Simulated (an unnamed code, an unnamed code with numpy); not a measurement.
# Si: band edges, effective masses and transport, part 2 of 2

Wanted: the gap, valleys, effective masses and constant-relaxation-time transport of Si.

unnamed code; DFT r2SCAN, scalar-relativistic, plane waves, PAW; PAW set soft_1.

So far, gap on the ground-state mesh (eV): step 2 (a first look on a coarse mesh) 0.905; step 3 (relaxing cell and atoms, k-mesh 8×8×8, smearing width 0.02 eV) 0.812. The relaxed cell has a = 5.444 Å (conventional setting).

## Step 7: Locating the extrema

Input file input.yaml:

```yaml
crystal:
  lattice:
    - [0.0, 2.7220403319, 2.7220403319]
    - [2.7220403319, 0.0, 2.7220403319]
    - [2.7220403319, 2.7220403319, 0.0]
  atoms:
    - { symbol: Si, position: [0.0, 0.0, 0.0] }
    - { symbol: Si, position: [0.25, 0.25, 0.25] }
kpoints:
  mp_grid: { grid: [8, 8, 8] }
hamiltonian:
  xc: r2scan
  pseudopotentials: { kind: paw, paw: { folder: soft_1 } }
scf:
  occupations: { method: gaussian, width: 0.01 }
  n_extra_bands: 8
output:
  eigenvalues: true
  eigenstates:
    kpoints:
      - [0.0, 0.421773638, 0.421773638]
      - [0.0, 0.429792392, 0.429792392]
      - [0.008018754, 0.421773638, 0.429792392]
      - [0.008018754, 0.429792392, 0.421773638]
      - [0.005670115, 0.427443754, 0.433113869]
      - [-0.005670115, 0.427443754, 0.421773638]
      - [0.005670115, 0.433113869, 0.427443754]
      - [-0.005670115, 0.421773638, 0.427443754]
      - [0.01134023, 0.427443754, 0.427443754]
      - [0.0, 0.416103523, 0.427443754]
      - [0.0, 0.413754885, 0.413754885]
      - [-0.008018754, 0.421773638, 0.413754885]
      - [-0.008018754, 0.413754885, 0.421773638]
      - [-0.005670115, 0.416103523, 0.410433408]
      - [0.005670115, 0.416103523, 0.421773638]
      - [-0.005670115, 0.410433408, 0.416103523]
      - [0.005670115, 0.421773638, 0.416103523]
      - [-0.01134023, 0.416103523, 0.416103523]
      - [0.0, 0.427443754, 0.416103523]
checkpoint:
  read: start.run
  write: ck
  compress: false
  write_wavefunctions: false
  write_every: 100000
```

The run is started by

```
> dft run input.yaml --threads 4 --pin off --max-ram 9216MiB --backend cpu --events-out ev --progress --plain --runs-dir out
```

Numbers of over 12 decimals in the logs are rounded to 6 here.

Log:

```text
[...]
Crystal: 2 atoms, lattice volume = 40.338 Å³
Basis set: ecut = 500 eV, 965 PW (Γ), exchange–correlation on 120×120×120 points (64 copies of the dense FFT grid, shifted against one another)
Bands: 12, of which v1, the nominal top of the filled ones, is band 4 counted from 1 (3 counted from 0)
Symmetry: 48 space group operations
[...]
k-points: 29 of 512
[...]
Fermi energy:    6.475123 eV
[...]
--- Band table (eV; the first three rows and the last of 29) ---
  k-point 0: bands = [-6.4183, 6.0692, 6.0692, 6.0692, 8.8070, 8.8070, 8.8070, 9.9559, ... 4 higher]
  k-point 1: bands = [-6.2047, 4.4307, 5.7644, 5.7644, 8.8372, 9.2547, 9.2547, 11.2714, ... 4 higher]
  k-point 2: bands = [-5.5819, 2.0035, 5.2655, 5.2655, 8.3992, 9.8064, 9.8064, 13.5538, ... 4 higher]
  k-point 28: bands = [-1.9073, -1.9073, 2.0645, 2.0645, 10.6588, 10.6588, 11.4552, 11.4552, ... 4 higher]
[key lines of the parts left out:]
SCF converged after 2 iterations
Free energy (F): -1278.129606 eV
```

Wall time 2.1 s (4 threads of Intel Xeon at 2.50GHz (Skylake/Cascade Lake), shared host); peak memory 0.37 GiB.

## Step 8: Curvature at the band edges

Central differences along 13 directions give the curvature at each extremum. Two step lengths are used, which the caption names.

input.yaml, the sections that differ from step 7:

```yaml
output:
  eigenvalues: true
  eigenstates:
    kpoints:
      - [0.0, 0.418736482, 0.418736482]
      - [0.0, 0.422202291, 0.422202291]
      - [0.003465809, 0.418736482, 0.422202291]
      - [0.003465809, 0.422202291, 0.418736482]
      - [0.002450697, 0.421187179, 0.423637876]
      - [-0.002450697, 0.421187179, 0.418736482]
      - [0.002450697, 0.423637876, 0.421187179]
      - [-0.002450697, 0.418736482, 0.421187179]
      [... 98 more points cut here ...]
# crystal, kpoints, hamiltonian, scf, checkpoint: as in step 7
```

Log:

```text
[...]
Crystal: 2 atoms, lattice volume = 40.338 Å³
Basis set: ecut = 500 eV, 965 PW (Γ), exchange–correlation on 120×120×120 points (64 copies of the dense FFT grid, shifted against one another)
Bands: 12, of which v1, the nominal top of the filled ones, is band 4 counted from 1 (3 counted from 0)
Symmetry: 48 space group operations
[...]
k-points: 29 of 512
[...]
SCF iter   2: F=-1278.129606 eV  HF=-1278.129606 eV  |F-HF|=2.27e-12  |Δ(HF+E_count)|=   5.41e-9  Δρ=8.47e-8  dr2=1.73e-12  dr2_τ=8.34e-14  ethr=1.00e-12  ⟨swp⟩=5.1  Hψ=1409  notcnv=0
SCF 1 converged in 2 iterations: F = -1278.129606 eV  dr2 = 1.73e-12
[...]
SCF converged after 2 iterations
Free energy (F): -1278.129606 eV
[...]
Internal energy: -1278.129606 eV  (E = F + TS)
E sigma→0 (E₀):  -1278.129606 eV
Fermi energy:    6.475123 eV
[...]
--- Band table (eV; the first three rows and the last of 29) ---
  k-point 0: bands = [-6.4183, 6.0692, 6.0692, 6.0692, 8.8070, 8.8070, 8.8070, 9.9559, ... 4 higher]
  k-point 1: bands = [-6.2047, 4.4307, 5.7644, 5.7644, 8.8372, 9.2547, 9.2547, 11.2714, ... 4 higher]
  k-point 2: bands = [-5.5819, 2.0035, 5.2655, 5.2655, 8.3992, 9.8064, 9.8064, 13.5538, ... 4 higher]
  k-point 28: bands = [-1.9073, -1.9073, 2.0645, 2.0645, 10.6588, 10.6588, 11.4552, 11.4552, ... 4 higher]
```

Elapsed: 3 s, on 4 threads; peak memory 0.38 GiB.

Numbers from this step:

```yaml
gap: 0.7713 eV
least_direct_gap_at_the_extrema: 2.738 eV
```

Principal masses from central differences at 0.008 and 0.03 1/Å; none where several bands meet, where no mass tensor could be fitted or where the gap at the point is too small for a parabola. Band extrema:

```tsv
band	point	k1	k2	k3	valleys in the zone	degeneracy	E - E_VBM (eV)	direct gap there (eV)	m1 (m_e)	m2 (m_e)	m3 (m_e)	DOS mass of one valley (m_e)	conductivity mass (m_e)	non-parabolicity (1/eV)
conduction	Γ-X 0.84	0	0.4187	0.4187	6	1	0.7713	3.663	0.191	0.191	0.934	0.324	0.26	-
valence	Γ	0	0	0	1	3	0	2.738	-	-	-	-	-	-
```

Cartesian directions of the cell. Directional masses, by row:

```tsv
band	point	branch from the edge	offset from the edge (eV)	m along 100 (m_e)	m along 010 (m_e)	m along 001 (m_e)	m along 110 (m_e)	m along 101 (m_e)	m along 011 (m_e)	m along 111 (m_e)
conduction	Γ-X 0.84	1	0	0.934	0.191	0.191	0.317	0.317	0.191	0.26
valence	Γ	1	0	0.252	0.252	0.252	2.45	2.45	2.45	0.63
valence	Γ	2	0	0.252	0.252	0.252	0.252	0.252	0.252	0.63
valence	Γ	3	0	0.172	0.172	0.172	0.107	0.107	0.107	0.0947
```

Band alignment, in eV, zero at the valence-band maximum:

```tsv
	energy (eV)
conduction Γ-X 0.84	0.77
valence Γ	0.00
valence Γ	0.00
valence Γ	0.00
```

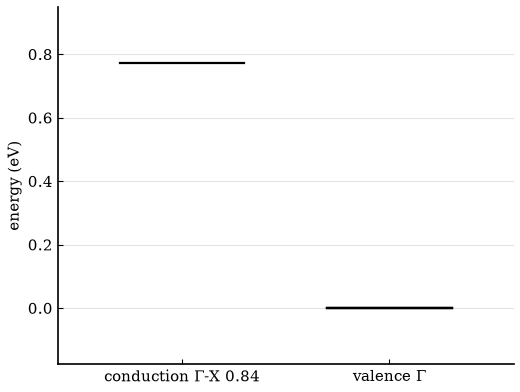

Band alignment.

The refined gap is 0.771 eV, 41 meV under the value on the ground-state mesh, which misses an extremum. The valence top is threefold here, which spin–orbit coupling would split.

## Step 9: Transport from the interpolated bands

Boltzmann transport with one relaxation time: doping only moves the chemical potential, and τ drops out of the Seebeck and Hall coefficients.

This step: DFT r2SCAN, scalar-relativistic, plane waves, PAW; PAW set soft_1 (unnamed code with numpy post-processing).

Numbers from this step:

```yaml
hole_density_of_states_mass_at_300_k: 0.903 m_e, all valleys
electron_density_of_states_mass_at_300_k: 1.07 m_e, all valleys; rough where light
gap_used: 0.7713 eV
```

Rigid bands, constant relaxation time; rows that the mesh does not resolve are left out; x, y and z agree. Transport, by row, the first 40 of 48 rows:

```tsv
T (K)	doping (cm^-3, + holes)	mu - E_VBM (eV)	S x (uV/K)	sigma/tau x (1/(Ω m s))	kappa_e/tau x (W/(m K s))	S² sigma/tau x (W/(m K² s))	R_H, B along z (cm³/C)	Lorenz number (1e-8 V²/K²)	conductivity mass (m_e)	minority/majority carriers	mean S with tau ~ 1/DOS (uV/K)
300	-1.00e21	1.041	-46.1	8.15e19	5.77e14	1.73e11	-0.00397	2.36	0.346	7.00e-20	-30
300	-3.00e20	0.9071	-78.7	2.70e19	1.90e14	1.67e11	-0.016	2.34	0.313	4.10e-17	-34.7
300	-1.00e20	0.8325	-132.9	9.67e18	6.07e13	1.71e11	-0.0527	2.09	0.292	2.20e-15	-91.3
300	-3.00e19	0.782	-220.7	2.98e18	1.70e13	1.45e11	-0.179	1.91	0.284	5.20e-14	-178.8
300	-1.00e19	0.7478	-310.9	9.99e17	5.52e12	9.66e10	-0.539	1.84	0.282	5.90e-13	-267.7
300	-3.00e18	0.7146	-413.1	3.00e17	1.64e12	5.13e10	-1.8	1.82	0.281	7.10e-12	-369.2
300	-1.00e18	0.6857	-507.4	1.00e17	5.44e11	2.58e10	-5.4	1.81	0.281	6.50e-11	-463.2
300	-1.00e17	0.6259	-705.6	1.00e16	5.43e10	4.99e9	-54	1.81	0.281	6.60e-9	-661.3
300	1.00e17	0.1388	715.1	9.36e15	6.06e10	4.79e9	62.2	2.16	0.301	6.60e-9	622.9
300	1.00e18	0.0789	517.1	9.38e16	6.06e11	2.51e10	6.21	2.15	0.3	6.50e-11	425.1
300	3.00e18	0.0498	423.5	2.82e17	1.82e12	5.06e10	2.06	2.14	0.299	7.00e-12	331.7
300	1.00e19	0.0161	323.1	9.52e17	6.02e12	9.94e10	0.609	2.11	0.296	5.70e-13	232.9
300	3.00e19	-0.0187	236.8	2.92e18	1.77e13	1.64e11	0.197	2.02	0.29	4.90e-14	154.4
300	1.00e20	-0.0669	149.1	9.88e18	5.58e13	2.19e11	0.0551	1.88	0.285	2.30e-15	102.7
300	3.00e20	-0.1371	73.6	2.85e19	1.76e14	1.54e11	0.0169	2.06	0.297	5.10e-17	58.1
300	1.00e21	-0.3028	32.5	8.04e19	5.86e14	8.51e10	0.00464	2.43	0.351	2.50e-20	14.4
600	-1.00e21	1.032	-86.7	8.11e19	1.10e15	6.10e11	-0.00397	2.25	0.347	1.60e-10	-53.5
600	-3.00e20	0.8851	-146.8	2.62e19	3.43e14	5.63e11	-0.0153	2.19	0.323	9.30e-9	-88.5
600	-1.00e20	0.7966	-220.6	9.10e18	1.14e14	4.43e11	-0.049	2.08	0.31	1.60e-7	-159.9
600	-3.00e19	0.7218	-316.2	2.78e18	3.37e13	2.78e11	-0.167	2.02	0.304	2.20e-6	-255.8
600	-1.00e19	0.6613	-408.5	9.32e17	1.12e13	1.55e11	-0.505	2	0.303	2.10e-5	-348.2
600	-3.00e18	0.5977	-511	2.80e17	3.46e12	7.31e10	-1.68	2.06	0.302	2.40e-4	-450.7
600	-1.00e18	0.5406	-601.9	9.38e16	1.49e12	3.40e10	-5.02	2.65	0.301	0.0022	-541.6
600	-1.00e17	0.4301	-551.6	1.28e16	2.90e12	3.90e9	-26.3	37.7	-	0.16	-493.1
600	1.00e17	0.3343	556.4	1.29e16	2.86e12	4.00e9	29.6	36.9	-	0.16	524
600	1.00e18	0.2238	602.5	9.48e16	1.33e12	3.44e10	5.41	2.34	0.298	0.0022	540.3
600	3.00e18	0.1667	511.5	2.83e17	2.99e12	7.41e10	1.82	1.76	0.298	2.40e-4	449.3
600	1.00e19	0.1031	408.6	9.44e17	9.60e12	1.58e11	0.543	1.7	0.299	2.10e-5	348
600	3.00e19	0.0426	315.3	2.83e18	2.88e13	2.81e11	0.18	1.69	0.299	2.20e-6	259
600	1.00e20	-0.0319	215.4	9.37e18	9.72e13	4.35e11	0.0525	1.73	0.301	1.60e-7	170.9
600	3.00e20	-0.1225	130.4	2.71e19	3.09e14	4.61e11	0.0167	1.9	0.312	9.00e-9	99
600	1.00e21	-0.2946	65.4	7.98e19	1.09e15	3.42e11	0.00469	2.28	0.353	9.70e-11	35.1
900	-1.00e21	1.015	-121.8	8.06e19	1.57e15	1.20e12	-0.00391	2.16	0.35	3.20e-7	-79
900	-3.00e20	0.8503	-197.4	2.54e19	4.80e14	9.90e11	-0.0145	2.1	0.333	8.90e-6	-135.5
900	-1.00e20	0.7409	-280	8.69e18	1.62e14	6.82e11	-0.0457	2.07	0.324	1.10e-4	-213.6
900	-3.00e19	0.6385	-377.3	2.64e18	5.40e13	3.76e11	-0.154	2.27	0.32	0.0014	-309.7
900	-1.00e19	0.5515	-455.1	9.04e17	3.36e13	1.87e11	-0.445	4.13	0.316	0.012	-386.9
900	-3.00e18	0.4655	-431	3.33e17	5.30e13	6.18e10	-0.971	17.7	-	0.11	-362.1
900	-1.00e18	0.4138	-227.9	2.20e17	7.49e13	1.15e10	-0.666	37.7	-	0.43	-167
900	-1.00e17	0.3841	-26.2	2.03e17	8.07e13	1.39e8	0.0594	44.2	-	0.92	17.5
```

Mean of the diagonal. Table of Seebeck coefficient by p-type doping:

```tsv
p-type doping (cm^-3)	300 K (μV/K)	600 K (μV/K)	900 K (μV/K)
1.0e17	715	556	23.5
1.0e18	517	602	223
3.0e18	424	512	420
1.0e19	323	409	439
3.0e19	237	315	360
1.0e20	149	215	261
3.0e20	73.6	130	173
1.0e21	32.5	65.4	96
```

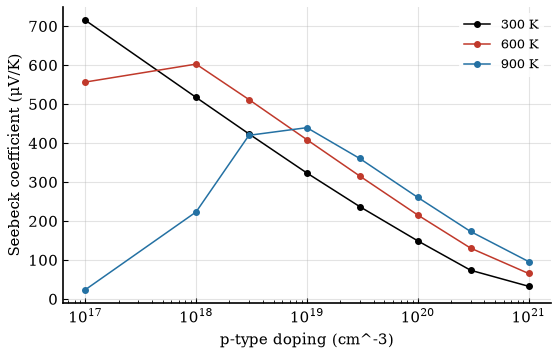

Seebeck coefficient against p-type doping.

Density of states against energy, zero at the valence-band maximum; read off at these points:

```tsv
energy (eV)	density of states (states/eV/cell)
-1.46	1.15
-1.40	1.08
-1.20	0.811
-1.00	0.606
-0.80	0.458
-0.60	0.345
-0.40	0.264
-0.20	0.164
0.00	0.008
0.20	0
0.40	0
0.60	0
0.80	0.056
1.00	0.27
1.20	0.350
1.40	0.458
1.60	0.584
1.80	0.678
2.00	0.917
2.20	1.02
```

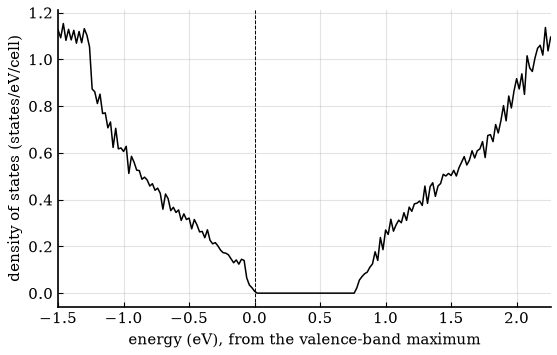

Density of states, plotted against energy.

The hot, lightly doped rows show conduction by both carriers. Its onset is set by the gap, which a semilocal level does not get right.

Settings: bands on 18×18×18 points, 1247 star functions (5 a point), sums on 108×108×108; no shift of the gap.

The thermal density-of-states mass of electrons, 1.1 mₑ, agrees with 1.1 mₑ from the curvature and the valley count.

## Step 10: Results

| Item | Value |
| --- | --- |
| gap | 0.771 eV, indirect |
| valence-band maximum | Γ |
| conduction-band minimum | Γ–X at 0.84 |
| electron masses (mₑ) | 0.191, 0.191, 0.934 |
| electron valleys | 6 |
| hole masses along [100], from the top branch down (mₑ) | 0.252, 0.252, 0.172 |
| hole masses along [111], from the top branch down (mₑ) | 0.63, 0.63, 0.0947 |
| Seebeck coefficient at 300 K, n-type 1e19 cm⁻³ (x, y, z) | -311, -311, -311 µV/K |
| Seebeck coefficient at 300 K, p-type 1e19 cm⁻³ (x, y, z) | 323, 323, 323 µV/K |

What this shows: Si has an indirect gap of 0.77 eV at this level, from Γ to Γ–X at 0.84, with conductivity masses of 0.26 mₑ (from the curvature) for electrons and 0.3 mₑ (thermal average) for holes. The conduction valley is strongly anisotropic: its heaviest mass is 4.9 times its lightest. The valence top is 3-fold degenerate, so holes have several branches whose masses depend on direction. At 1e20 cm⁻³ and 300 K the power factor over τ is larger for holes, by a factor of 1.3; equal relaxation times are assumed, which favours heavy bands. At low doping and high temperature, carriers excited across this gap cut the Seebeck coefficient and raise the Lorenz number. Between 1e17 and 1e18 cm⁻³ the Seebeck coefficient of holes falls by 198 µV/K, the (k/e) ln 10 = 198 µV/K a decade of a non-degenerate gas. At 300 K and 1e18 cm⁻³ the holes give a Lorenz number of 2.15e-8 V²/K², against 1.86e-8 for one parabolic band: non-parabolic or further bands raise it, and so does an edge that the interpolation resolves poorly, so the value is rough. Semilocal functionals usually give gaps that are too small, and light masses that are too light along with them. Without spin–orbit coupling the valence top is threefold; the coupling would split off one band and change the heavy-hole masses. The PAW files were made for PBE, whichever functional acts on the valence electrons.

Comparison with the measured values:

| quantity | measured | r2SCAN |
| --- | --- | --- |
| lattice constant a (Å) | 5.431 | 5.444 (+0.2 %) |
| band gap (least gap) (eV) | 1.12 | 0.77 (-0.35 eV) |

Measured values from pmc:9142567 (2022) and pmc:6179974 (2018).

How well it matches: The lattice constant a is off by +0.2 %: good agreement. The band gap is off by -0.35 eV: fair agreement. Local and semilocal functionals usually give gaps below the measured ones. An optical gap can lie under the band gap by the exciton's binding. Zero-point and thermal motion shift the measured gap. The grades are ours: good and fair within 0.7 and 1.5 % for the lattice constant a. Zero-point motion and thermal expansion are not in the computed lattice constants.

[Launcher and loader lines and one remark on files are left out of these logs.]

[Logs are printed without paths, hosts, clocks, repeated set-up lines and the standing remarks that a program may print on its own settings, such as how far it seeks lower states.]

[Hosts, paths, dates, database ids (printed as entryN), source tags and the programs' standing remarks are cut or masked in the printed files.]
